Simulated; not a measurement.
# Heat capacity of LiBr from its phonons

LiBr in the cubic space group Fm3̄m, a = 5.511 Å. The phonons behind the curve were computed with PBE by linear response on a 4 × 4 × 4 mesh of wavevectors (a plane-wave cutoff of 420 eV and 8 × 8 × 8 k-points), at the computed lattice constants.

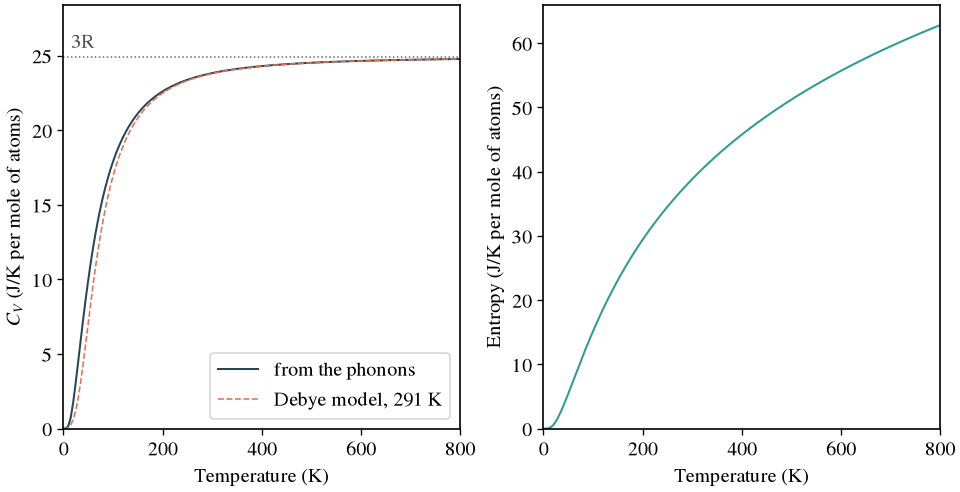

At 300 K the heat capacity is 23.8 J/K per mole of atoms, 96 % of the classical 3R = 24.9. Half of 3R is reached at 62 K and 90 % at 193 K. The highest phonon frequency is 345 cm⁻¹, which corresponds to 497 K: far below that temperature the stiffest modes are hardly excited. The dashed line is a Debye model with 291 K, taken from the second moment of the spectrum. It departs most near 45 K, where it is 3.0 J/K lower than the sum over the computed modes. The vibrational entropy at 300 K is 38.8 J/K per mole of atoms. The calculation is harmonic and at constant volume, so a measured heat capacity at constant pressure lies somewhat higher at high temperature.

Measured cost: 33 s on 4 threads of Arm Neoverse V2, shared host (DFPT phonons, PBE, LiBr, 2 atoms, k-mesh 8×8×8, cutoff 420 eV, q-mesh 4×4×4).
